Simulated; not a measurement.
# BSiH+ (doublet): one geometry, many settings

Aim: run BSiH+ (doublet) at one geometry under a spread of methods and options, and see what each costs and gives.

The runs use an electronic-structure code, Gaussian basis; the settings change from run to run.

13 further runs of the same task are left out: 6 that didn't finish, 7 set aside as unsound or not needed.

### 1 The geometry

The geometry is a PBE0/def2-TZVP stationary point (not a proven minimum) of the parent state, kept for this charge and spin.

3 atoms, charge 1, spin multiplicity 2.

Atoms are counted from 1 here; the program's logs count them from 0.

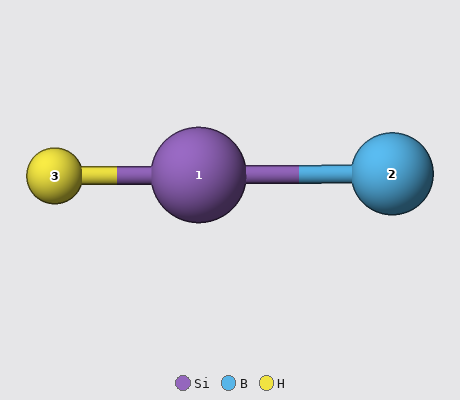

The geometry (silicon purple, boron blue, hydrogen yellow); atoms are numbered from 1 in the order of the file.

### 2 MP2 on ROHF/aug-cc-pVDZ

in.yaml reads:

```yaml
crystal:
  periodic: [false, false, false]
  atoms:
    - {symbol: Si, position_ang: [0.000000, 0.000000, 0.174230]}
    - {symbol: B, position_ang: [0.000000, 0.000000, -1.864326]}
    - {symbol: H, position_ang: [0.000000, 0.000000, 1.690095]}
basis:
  gaussian: {orbitals: aug-cc-pVDZ}
total_charge: 1
magnetization: {spin_polarized: false, initial_magnetization: 1}
correlation: {method: mp2, electrons: valence}
scf: {lower_state_search: off}
```

On the command line:

```sh
dft run in.yaml --threads 1 --pin off --events-out ev --progress --plain --max-ram 2393MiB
```

What it wrote:

```text
Functional definition: HF
  name "HF"
  cite "Fock, Z. Phys. 61, 126 (1930) doi:10.1007/BF01340294"
  parent pbe
  exchange = exact_x
  correlation = 0
these checks for a lower state are left out or cut short: stability, starts, cluster_reference, orbital_swaps, neighbouring_geometries, increment
593 factors; integrals over basis functions are off by at most 1.0e-3 eV
mean field evaluation 1: about -8535.5336 eV, gradient 6.9e0 eV
mean field evaluation 2: about -8535.5338 eV, gradient 6.9e0 eV
mean field evaluation 4: about -8535.9776 eV, gradient 9.0e-1 eV
mean field evaluation 8: about -8536.0065 eV, gradient 4.1e-3 eV
mean field -8536.00645573 eV, -313.6924513350 hartree, gradient 3.2e-6 eV, S^2 0.750000; 0 other end points of the search recorded, 0 dependent functions left out
6 core orbitals not correlated: weight in the atoms' cores, before any rotation towards them, 1.000 or more for the frozen orbitals, at most 0.000 for the correlated occupied ones
reference -8536.00645573 eV, -313.6924513350 hartree; 4, 3 occupied and 49, 50 virtual orbitals, 593 factors
second order -3.20001247 eV of doubles, -0.05566141 eV of singles
Total energy: -8539.26212960 eV, -313.8120951432 hartree
Checks for a lower state left out: stability, starts, cluster_reference, orbital_swaps, neighbouring_geometries, increment
```

Wall time 0.27 s (1 thread of Arm Neoverse V2, shared host).

### 3 HF/cc-pVDZ

in.yaml, as its differences from that of step 2:

```diff
@@ -7,6 +7,7 @@
 basis:
-  gaussian: {orbitals: aug-cc-pVDZ}
+  gaussian: {orbitals: cc-pVDZ}
 total_charge: 1
 magnetization: {spin_polarized: false, initial_magnetization: 1}
-correlation: {method: mp2, electrons: valence}
-scf: {lower_state_search: off}
+hamiltonian: {xc: hf}
+scf: {lower_state_search: full}
+output: {orbitals: {seedname: orbitals}}
```

Launched as before.

What it wrote:

```text
Functional definition: HF
  name "HF"
  cite "Fock, Z. Phys. 61, 126 (1930) doi:10.1007/BF01340294"
  parent pbe
  exchange = exact_x
  correlation = 0
360 factors; integrals over basis functions are off by at most 1.3e-3 eV
mean field evaluation 1: about -8535.4938 eV, gradient 6.6e0 eV
mean field evaluation 2: about -8535.5216 eV, gradient 6.7e0 eV
mean field evaluation 4: about -8535.9200 eV, gradient 8.9e-1 eV
mean field evaluation 8: about -8535.9471 eV, gradient 1.7e-1 eV
mean field evaluation 16: about -8528.8859 eV, gradient 2.1e1 eV
mean field evaluation 32: about -8533.8236 eV, gradient 1.2e1 eV
mean field evaluation 64: about -8535.9176 eV, gradient 8.9e-1 eV
mean field evaluation 96: about -8534.6719 eV, gradient 1.0e1 eV
mean field evaluation 128: about -8535.8961 eV, gradient 1.5e0 eV
mean field -8535.94832584 eV, -313.6903151010 hartree, gradient 1.8e-5 eV, S^2 0.750000; 6 other end points of the search recorded, 0 dependent functions left out
reference -8535.94832584 eV, -313.6903151010 hartree; 10, 9 occupied and 27, 28 virtual orbitals, 360 factors
Total energy: -8535.94832584 eV, -313.6903151010 hartree
```

Run time: 0.36 s. Hardware: 1 thread of Arm Neoverse V2, shared host.

### 4 BCCD on UHF/6-31G*

in.yaml reads:

```yaml
crystal:
  periodic: [false, false, false]
  atoms:
    - {symbol: Si, position_ang: [0.000000, 0.000000, 0.174230]}
    - {symbol: B, position_ang: [0.000000, 0.000000, -1.864326]}
    - {symbol: H, position_ang: [0.000000, 0.000000, 1.690095]}
basis:
  gaussian: {orbitals: "6-31G*", fitting: {mean_field: def2-universal-jkfit}}
total_charge: 1
magnetization: {spin_polarized: true, initial_magnetization: 1}
correlation: {method: bccd, electrons: outside_noble_gas}
scf: {lower_state_search: light}
output: {forces: true}
```

Launched as before.

What it wrote, shortened:

```text
Functional definition: HF
  name "HF"
  cite "Fock, Z. Phys. 61, 126 (1930) doi:10.1007/BF01340294"
  parent pbe
[...]
221 factors; integrals over basis functions are off by at most 7.9e-2 eV
[...]
mean field -8535.96652488 eV, -313.6909839034 hartree, gradient 3.4e-6 eV, S^2 1.569642; 30 other end points of the search recorded, 0 dependent functions left out
determinant -8535.96652488 eV, -313.6909839034 hartree, with singles and doubles -8539.40017483 eV, -313.8171682118 hartree
determinant -8535.67967525 eV, -313.6804423740 hartree, with singles and doubles -8539.04170326 eV, -313.8039946245 hartree
determinant -8535.50784921 eV, -313.6741278836 hartree, with singles and doubles -8539.18117014 eV, -313.8091199378 hartree
determinant -8535.48878184 eV, -313.6734271706 hartree, with singles and doubles -8538.99553343 eV, -313.8022979146 hartree
[...]
6 core orbitals not correlated: weight in the atoms' cores, before any rotation towards them, 1.000 or more for the frozen orbitals, at most 0.000 for the correlated occupied ones
reference -8535.96652488 eV, -313.6909839034 hartree; 4, 3 occupied and 26, 27 virtual orbitals, 221 factors
second order -2.35460195 eV of doubles, -0.00000000 eV of singles
cycle   1  -3.50904689 eV  change   -4.5e-2 eV  update   2.9e-2
[...]
cycle  29  -3.45800662 eV  change   -6.2e-9 eV  update   3.7e-7
[...]
WARN: the results are in doubt because the forces break the atoms' symmetry
Total energy: -8539.42453150 eV, -313.8180633026 hartree
Atom 0 at     0.000000     0.000000     0.174230 Å, force    -0.060083     0.000000     2.040788 eV/Å
Atom 1 at     0.000000     0.000000    -1.864326 Å, force     0.025624    -0.000000    -1.869557 eV/Å
Atom 2 at     0.000000     0.000000     1.690095 Å, force     0.034459    -0.000000    -0.171231 eV/Å
Dipole moment:     0.004319    -0.000000     0.103262 e Å
In doubt: the forces break the atoms' symmetry
```

It took 4.9 s on 1 thread of Arm Neoverse V2, shared host.

From the report: ⟨S²⟩ of the determinant 1.570 (pure doublet: 0.75); correlation -3.4580 eV; largest double amplitude 0.07. The determinant is far from a pure spin state, so its energy mixes those of several spin states (harmless only where they are near-degenerate, as at dissociation). The program marks this result as in doubt; its last lines say why.

### 5 HF/def2-SVP

in.yaml reads:

```yaml
crystal:
  periodic: [false, false, false]
  atoms:
    - {symbol: Si, position_ang: [0.000000, 0.000000, 0.174230]}
    - {symbol: B, position_ang: [0.000000, 0.000000, -1.864326]}
    - {symbol: H, position_ang: [0.000000, 0.000000, 1.690095]}
basis:
  gaussian: {orbitals: def2-SVP}
total_charge: 1
magnetization: {spin_polarized: false, initial_magnetization: 1}
hamiltonian: {xc: hf}
accuracy: high
output: {forces: true, orbitals: {seedname: orbitals}}
```

The command is unchanged.

What it wrote, shortened:

```text
Functional definition: HF
  name "HF"
  cite "Fock, Z. Phys. 61, 126 (1930) doi:10.1007/BF01340294"
  parent pbe
[...]
658 factors; integrals over basis functions are off by at most 3.4e-9 eV
[...]
mean field -8532.56572180 eV, -313.5660066955 hartree, gradient 1.5e-8 eV, S^2 0.750000; 1 other end points of the search recorded, 0 dependent functions left out
[...]
reference -8532.56572180 eV, -313.5660066955 hartree; 10, 9 occupied and 27, 28 virtual orbitals, 658 factors
Total energy: -8532.56572180 eV, -313.5660066955 hartree
Atom 0 at     0.000000     0.000000     0.174230 Å, force    -0.000000     0.000000     3.101324 eV/Å
Atom 1 at     0.000000     0.000000    -1.864326 Å, force     0.000000     0.000000    -2.459598 eV/Å
Atom 2 at     0.000000     0.000000     1.690095 Å, force     0.000000    -0.000000    -0.641726 eV/Å
Dipole moment:    -0.000000     0.000000     0.318848 e Å
```

Run time: 0.45 s. Hardware: 1 thread of Arm Neoverse V2, shared host.

### 6 CCSD(T) on ROHF/def2-SVPD

in.yaml reads:

```yaml
crystal:
  periodic: [false, false, false]
  atoms:
    - {symbol: Si, position_ang: [0.000000, 0.000000, 0.174230]}
    - {symbol: B, position_ang: [0.000000, 0.000000, -1.864326]}
    - {symbol: H, position_ang: [0.000000, 0.000000, 1.690095]}
basis:
  gaussian: {orbitals: def2-SVPD}
total_charge: 1
magnetization: {spin_polarized: false, initial_magnetization: 1}
correlation: {method: ccsd_t, electrons: valence}
scf: {lower_state_search: light}
output: {forces: true}
```

Launched as before.

What it wrote, shortened:

```text
Functional definition: HF
  name "HF"
  cite "Fock, Z. Phys. 61, 126 (1930) doi:10.1007/BF01340294"
  parent pbe
[...]
508 factors; integrals over basis functions are off by at most 1.1e-3 eV
[...]
mean field -8532.61542057 eV, -313.5678330915 hartree, gradient 1.2e-6 eV, S^2 0.750000; 7 other end points of the search recorded, 0 dependent functions left out
[...]
determinant -8532.61542057 eV, -313.5678330915 hartree, with singles and doubles -8537.12186874 eV, -313.7334420072 hartree
determinant -8531.94582168 eV, -313.5432257860 hartree, with singles and doubles -8536.38135772 eV, -313.7062287290 hartree
determinant -8529.38683760 eV, -313.4491848557 hartree, with singles and doubles -8534.73727189 eV, -313.6458096892 hartree
unrestricted determinant -8533.34894891 eV, -313.5947897610 hartree, S^2 1.6056
6 core orbitals not correlated: weight in the atoms' cores, before any rotation towards them, 1.000 or more for the frozen orbitals, at most 0.000 for the correlated occupied ones
reference -8532.61542057 eV, -313.5678330915 hartree; 4, 3 occupied and 42, 43 virtual orbitals, 508 factors
second order -3.22908321 eV of doubles, -0.05589966 eV of singles
cycle   1  -4.47794535 eV  change   -4.5e-2 eV  update   2.0e-2
[...]
cycle  14  -4.49023568 eV  change   -1.0e-7 eV  update   3.2e-7
perturbative correction -0.18910069 eV, -0.0069493223 hartree
[...]
Total energy: -8537.29475695 eV, -313.7397955316 hartree
Atom 0 at     0.000000     0.000000     0.174230 Å, force    -0.000000    -0.000000     2.437197 eV/Å
Atom 1 at     0.000000     0.000000    -1.864326 Å, force     0.000000     0.000000    -2.336736 eV/Å
Atom 2 at     0.000000     0.000000     1.690095 Å, force     0.000000    -0.000000    -0.100461 eV/Å
Dipole moment:     0.000000    -0.000000     0.171763 e Å
```

It took 7 s on 1 thread of Arm Neoverse V2, shared host.

From the report: correlation -4.6793 eV; T1 0.034; largest double amplitude 0.09.

### 7 CCSDTQ on UHF/STO-3G

in.yaml reads:

```yaml
crystal:
  periodic: [false, false, false]
  atoms:
    - {symbol: Si, position_ang: [0.000000, 0.000000, 0.174230]}
    - {symbol: B, position_ang: [0.000000, 0.000000, -1.864326]}
    - {symbol: H, position_ang: [0.000000, 0.000000, 1.690095]}
basis:
  gaussian: {orbitals: STO-3G, fitting: {mean_field: def2-universal-jkfit}}
total_charge: 1
magnetization: {spin_polarized: true, initial_magnetization: 1}
correlation: {method: ccsdtq, electrons: valence}
scf: {omitted_lower_state_checks: [cluster_reference]}
```

Launched as before.

What it wrote, shortened:

```text
Functional definition: HF
  name "HF"
  cite "Fock, Z. Phys. 61, 126 (1930) doi:10.1007/BF01340294"
  parent pbe
[...]
221 factors; integrals over basis functions are off by at most 7.5e-3 eV
[...]
mean field -8438.62313787 eV, -310.1136804124 hartree, gradient 2.8e-6 eV, S^2 1.465631; 16 other end points of the search recorded, 0 dependent functions left out
6 core orbitals not correlated: weight in the atoms' cores, before any rotation towards them, 1.000 or more for the frozen orbitals, at most 0.000 for the correlated occupied ones
reference -8438.62313787 eV, -310.1136804124 hartree; 4, 3 occupied and 5, 6 virtual orbitals, 221 factors
second order -1.11318490 eV of doubles, -0.00000000 eV of singles
cycle   1  -1.53202323 eV  change   -4.2e-1 eV  update   8.3e-2
[...]
cycle  15  -2.30982303 eV  change    2.3e-7 eV  update   1.0e-7
Total energy: -8440.93296090 eV, -310.1985648432 hartree
Checks for a lower state left out: cluster_reference
```

Run time: 12 s. Hardware: 1 thread of Arm Neoverse V2, shared host.

From the report: ⟨S²⟩ of the determinant 1.466 (pure doublet: 0.75); correlation -2.3098 eV; T1 0.152; largest double amplitude 0.14. The determinant is far from a pure spin state, so its energy mixes those of several spin states (harmless only where they are near-degenerate, as at dissociation).

### 8 CCSDT(Q) on ROHF/6-31G*

in.yaml reads:

```yaml
crystal:
  periodic: [false, false, false]
  atoms:
    - {symbol: Si, position_ang: [0.000000, 0.000000, 0.174230]}
    - {symbol: B, position_ang: [0.000000, 0.000000, -1.864326]}
    - {symbol: H, position_ang: [0.000000, 0.000000, 1.690095]}
basis:
  gaussian: {orbitals: "6-31G*", fitting: {mean_field: def2-universal-jkfit}}
total_charge: 1
magnetization: {spin_polarized: false, initial_magnetization: 1}
correlation: {method: ccsdt_q, electrons: outside_noble_gas, diis_vectors: 2}
output: {forces: true}
```

The command is unchanged.

What it wrote, shortened:

```text
Functional definition: HF
  name "HF"
  cite "Fock, Z. Phys. 61, 126 (1930) doi:10.1007/BF01340294"
  parent pbe
[...]
221 factors; integrals over basis functions are off by at most 7.9e-2 eV
[...]
mean field -8535.30658152 eV, -313.6667314323 hartree, gradient 7.1e-7 eV, S^2 0.750000; 7 other end points of the search recorded, 0 dependent functions left out
[...]
determinant -8535.30658152 eV, -313.6667314323 hartree, with singles and doubles -8539.43694553 eV, -313.8185195100 hartree
determinant -8534.44127499 eV, -313.6349320039 hartree, with singles and doubles -8538.55336771 eV, -313.7860486240 hartree
determinant -8531.80123298 eV, -313.5379122494 hartree, with singles and doubles -8536.81488415 eV, -313.7221605316 hartree
unrestricted determinant -8535.96652492 eV, -313.6909839051 hartree, S^2 1.5696
6 core orbitals not correlated: weight in the atoms' cores, before any rotation towards them, 1.000 or more for the frozen orbitals, at most 0.000 for the correlated occupied ones
reference -8535.30658152 eV, -313.6667314323 hartree; 4, 3 occupied and 26, 27 virtual orbitals, 221 factors
second order -2.92611025 eV of doubles, -0.05052262 eV of singles
cycle   1  -3.64808963 eV  change   -6.7e-1 eV  update   9.9e-2
[...]
cycle  40  -4.34943339 eV  change    4.5e-7 eV  update   6.0e-7
perturbative correction -0.01076873 eV, -0.0003957436 hartree
[...]
Total energy: -8539.66678365 eV, -313.8269659050 hartree
Atom 0 at     0.000000     0.000000     0.174230 Å, force     0.000000     0.000000     2.310391 eV/Å
Atom 1 at     0.000000     0.000000    -1.864326 Å, force     0.000000    -0.000000    -2.323637 eV/Å
Atom 2 at     0.000000     0.000000     1.690095 Å, force    -0.000000     0.000000     0.013246 eV/Å
Dipole moment:    -0.000000    -0.000000     0.106817 e Å
```

Wall time 29 s (1 thread of Arm Neoverse V2, shared host); peak memory 0.49 GiB.

From the report: correlation -4.3602 eV; T1 0.037; largest double amplitude 0.13.

### 9 BCCD on ROHF/aug-cc-pVDZ

in.yaml reads:

```yaml
crystal:
  periodic: [false, false, false]
  atoms:
    - {symbol: Si, position_ang: [0.000000, 0.000000, 0.174230]}
    - {symbol: B, position_ang: [0.000000, 0.000000, -1.864326]}
    - {symbol: H, position_ang: [0.000000, 0.000000, 1.690095]}
basis:
  gaussian: {orbitals: aug-cc-pVDZ}
total_charge: 1
magnetization: {spin_polarized: false, initial_magnetization: 1}
correlation: {method: bccd, electrons: valence}
scf: {omitted_lower_state_checks: [cluster_reference]}
output: {forces: true}
```

Same command.

What it wrote, shortened:

```text
Functional definition: HF
  name "HF"
  cite "Fock, Z. Phys. 61, 126 (1930) doi:10.1007/BF01340294"
  parent pbe
[...]
593 factors; integrals over basis functions are off by at most 1.0e-3 eV
[...]
mean field -8536.00645573 eV, -313.6924513350 hartree, gradient 3.2e-6 eV, S^2 0.750000; 7 other end points of the search recorded, 0 dependent functions left out
6 core orbitals not correlated: weight in the atoms' cores, before any rotation towards them, 1.000 or more for the frozen orbitals, at most 0.000 for the correlated occupied ones
reference -8536.00645573 eV, -313.6924513350 hartree; 4, 3 occupied and 49, 50 virtual orbitals, 593 factors
second order -3.20001247 eV of doubles, -0.05566141 eV of singles
cycle   1  -4.00927502 eV  change   -7.5e-1 eV  update   9.3e-2
[...]
cycle  17  -4.44728989 eV  change   -2.0e-7 eV  update   4.1e-7
[...]
Total energy: -8540.45374562 eV, -313.8558862242 hartree
Atom 0 at     0.000000     0.000000     0.174230 Å, force     0.000000    -0.000000     2.707878 eV/Å
Atom 1 at     0.000000     0.000000    -1.864326 Å, force    -0.000000     0.000000    -2.682939 eV/Å
Atom 2 at     0.000000     0.000000     1.690095 Å, force     0.000000     0.000000    -0.024939 eV/Å
Dipole moment:    -0.000000     0.000000     0.164793 e Å
Checks for a lower state left out: cluster_reference
```

Wall time 5.5 s (1 thread of Arm Neoverse V2, shared host); peak memory 0.3 GiB.

From the report: correlation -4.4473 eV; largest double amplitude 0.09.

### 10 CCSD on ROHF/def2-SVPD

in.yaml reads:

```yaml
crystal:
  periodic: [false, false, false]
  atoms:
    - {symbol: Si, position_ang: [0.000000, 0.000000, 0.174230]}
    - {symbol: B, position_ang: [0.000000, 0.000000, -1.864326]}
    - {symbol: H, position_ang: [0.000000, 0.000000, 1.690095]}
basis:
  gaussian: {orbitals: def2-SVPD}
total_charge: 1
magnetization: {spin_polarized: false, initial_magnetization: 1}
correlation: {method: ccsd, electrons: all}
```

The command is unchanged.

What it wrote, shortened:

```text
Functional definition: HF
  name "HF"
  cite "Fock, Z. Phys. 61, 126 (1930) doi:10.1007/BF01340294"
  parent pbe
[...]
508 factors; integrals over basis functions are off by at most 1.1e-3 eV
[...]
mean field -8532.61542057 eV, -313.5678330915 hartree, gradient 1.2e-6 eV, S^2 0.750000; 7 other end points of the search recorded, 0 dependent functions left out
[...]
determinant -8532.61542057 eV, -313.5678330915 hartree, with singles and doubles -8537.39582276 eV, -313.7435096317 hartree
determinant -8531.94582168 eV, -313.5432257860 hartree, with singles and doubles -8536.65449830 eV, -313.7162664603 hartree
determinant -8529.38683760 eV, -313.4491848557 hartree, with singles and doubles -8535.00942865 eV, -313.6558112657 hartree
unrestricted determinant -8533.34894891 eV, -313.5947897610 hartree, S^2 1.6056
reference -8532.61542057 eV, -313.5678330915 hartree; 10, 9 occupied and 42, 43 virtual orbitals, 508 factors
second order -3.52297781 eV of doubles, -0.05609708 eV of singles
cycle   1  -4.74992235 eV  change   -9.5e-2 eV  update   2.0e-2
[...]
cycle  10  -4.76304810 eV  change    5.7e-6 eV  update   9.4e-6
Total energy: -8537.37846867 eV, -313.7428718808 hartree
```

It took 6 s on 1 thread of Arm Neoverse V2, shared host.

From the report: correlation -4.7630 eV; T1 0.021; largest double amplitude 0.09.

### 11 The runs in one table

 † marks a result that the program doubts.

```
                    level         correlated  functions  energy (eV)    time
  MP2 on ROHF/aug-cc-pVDZ            valence         59   -8539.2621  0.27 s
               HF/cc-pVDZ                            37   -8535.9483  0.36 s
     BCCD on UHF/6-31G* †  outside noble gas         36   -8539.4245   4.9 s
              HF/def2-SVP                            37   -8532.5657  0.45 s
CCSD(T) on ROHF/def2-SVPD            valence         52   -8537.2948     7 s
     CCSDTQ on UHF/STO-3G            valence         15   -8440.9330    12 s
  CCSDT(Q) on ROHF/6-31G*  outside noble gas         36   -8539.6668    29 s
 BCCD on ROHF/aug-cc-pVDZ            valence         59   -8540.4537   5.5 s
   CCSD on ROHF/def2-SVPD                all         52   -8537.3785     6 s
```

### 12 Results

```
quantity                            value
    runs                                9
quickest  MP2 on ROHF/aug-cc-pVDZ, 0.27 s
 slowest    CCSDT(Q) on ROHF/6-31G*, 29 s
```

**Reading.** Total energies in different bases, with other cores or another treatment of relativity can't be set against each other. CCSDT(Q) on ROHF/6-31G* took 108 times as long as MP2 on ROHF/aug-cc-pVDZ; the jobs differ in more than the method.
